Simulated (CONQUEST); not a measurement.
System: HfN, space group Fm-3m (No. 225).

Structure:
```
CELL_PARAMETERS angstrom
3.19047 0.00000 0.00000
0.00000 3.19047 0.00000
0.00000 0.00000 4.51200
ATOMIC_POSITIONS crystal
Hf 0.00000 0.00000 0.00000
Hf 0.50000 0.50000 0.50000
N 0.00000 0.00000 0.50000
N 0.50000 0.50000 0.00000
```

Method: DFT in numerical atomic orbitals with pseudopotentials, no spin polarisation; energies at scaled volumes of the given cell, shape and fractions fixed, counted from the fit's minimum, third-order Birch-Murnaghan fit (CONQUEST 1.3). Level: PBE.

```json
{"setting": "k mesh", "value": "8×8×6"}
{"setting": "occupations", "value": "Fermi–Dirac"}
{"setting": "smearing width", "value": "0.05 eV"}
{"setting": "potentials", "value": "PseudoDojo NC PBE"}
{"setting": "program settings", "value": "basis DZ, grid points 36,36,48"}
```

Predict the energy and pressure against volume. The volume takes the values 10.79, 11.02, 11.25, 11.48, 11.71, 11.94, 12.17 Å³/atom.

A third-order Birch–Murnaghan fit gives V0 = 11.73 Å³/atom, B0 = 272 GPa. The energy is 78.76 meV/atom at volume 10.79 Å³/atom and 12.70 meV/atom at 12.17 Å³/atom; the lowest computed point is at volume 11.71 Å³/atom (0.30 meV/atom), and no other minimum shows. The pressure falls from 28.81 GPa at volume 10.79 Å³/atom to −9.50 GPa at 12.17 Å³/atom, and changes sign near 11.74 Å³/atom.

```
volume (Å³/atom)  energy (meV/atom)  pressure (GPa)
           10.79              78.76           28.81
           11.02              42.80           21.26
           11.25              18.46           12.87
           11.48               4.75            5.56
           11.71               0.30            0.72
           11.94               2.79           -4.32
           12.17              12.70           -9.50
```

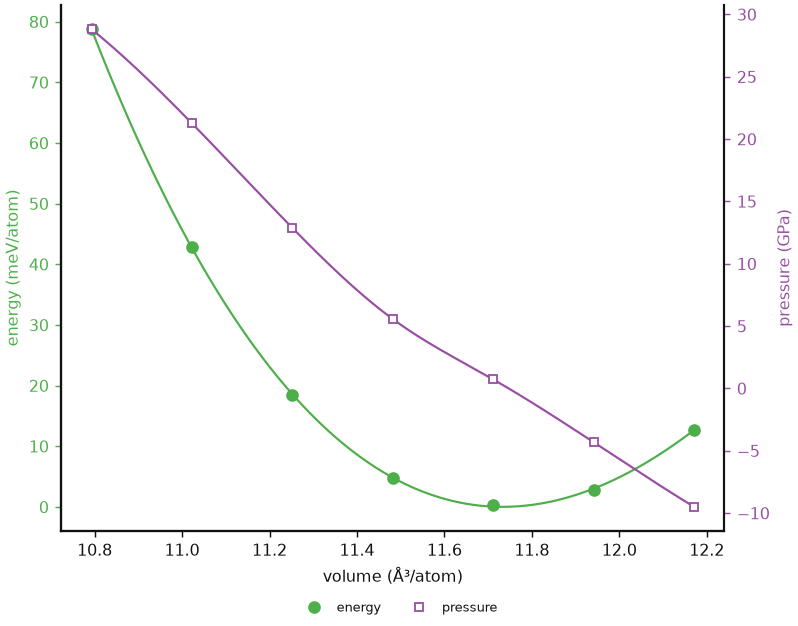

Caveats: small atomic basis.

The PBE equation of state behind this took 6.5 min on one thread of AMD EPYC 9R45 (Zen 5). The host was shared with other jobs, which can slow a run.
